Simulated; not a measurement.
# The band structure of ScAl₃

ScAl₃, cubic, space group Pm3̄m (No. 221), a = 4.088 Å. The plot shows bands taken from a PBE calculation by the program (a plane-wave cutoff of 420 eV and 10 × 10 × 10 k-points). Dots are the computed points. Zero is the Fermi level.

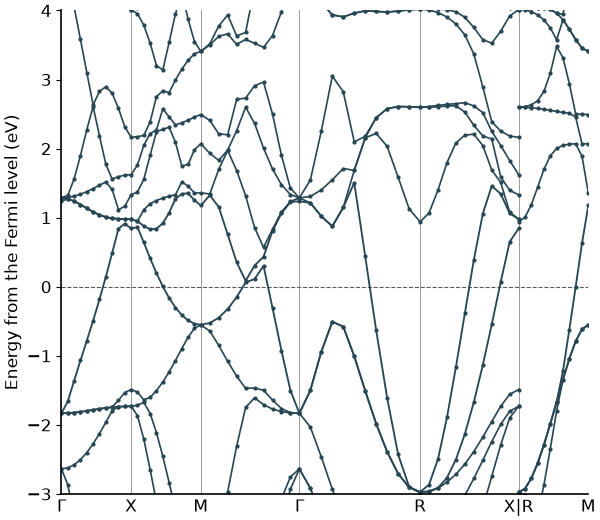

There is no gap: two bands pass through the Fermi level on the path. The lowest of them runs from −2.98 eV at R to 0.92 eV between X and Γ (about 9 % of the way from X). Another, higher up, runs from −2.98 eV at R to 1.51 eV between Γ and R (about 45 % of the way from Γ).

Cost of the run (SCF, bands and DOS, PBE, ScAl3, 4 atoms, k-mesh 10×10×10, cutoff 420 eV, dense mesh 14×14×14): 1.6 s of wall time on 8 threads of AMD EPYC 7B13 (Zen 3), shared host.
